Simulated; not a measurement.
# Relaxation around N on the O site in MgO

N on the O site in MgO, a crystal with space group Fm3̄m: charge state −1, in a supercell of 54 atoms. The atoms were relaxed with PBEsol.

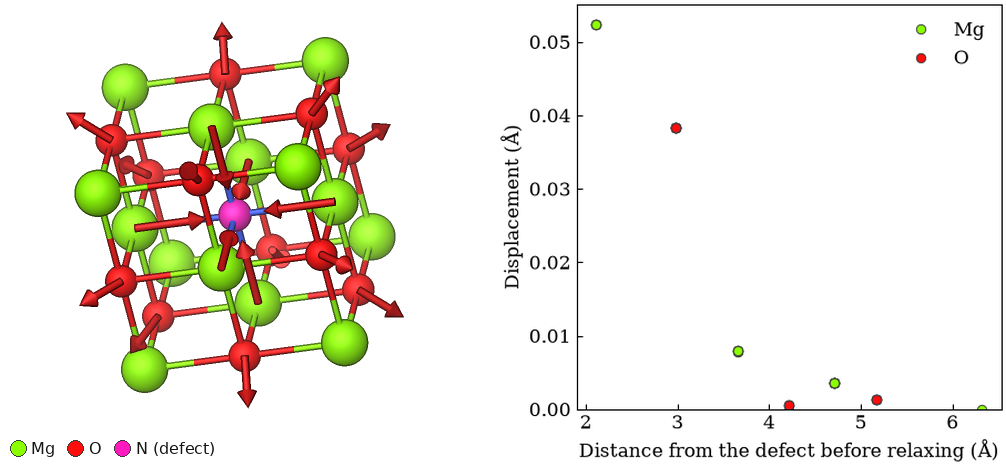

Left: the surroundings of the defect before relaxing, with arrows 29 times as long as the displacements. Right: how far each other atom moves.

The nearest neighbours of the N atom are six Mg. Their distance from it shrinks from 2.11 to 2.06 Å on average. The largest displacement of another atom is 0.05 Å; beyond 4.5 Å, half the shortest distance between a defect and its periodic image, no atom moves by more than 0.01 Å.

Measured cost: 13 s on 4 threads of Arm Neoverse V2, shared host (relaxation of atoms, PBEsol, Mg27NO26, 54 atoms, charge -1, k-mesh 1×1×1, cutoff 420 eV).
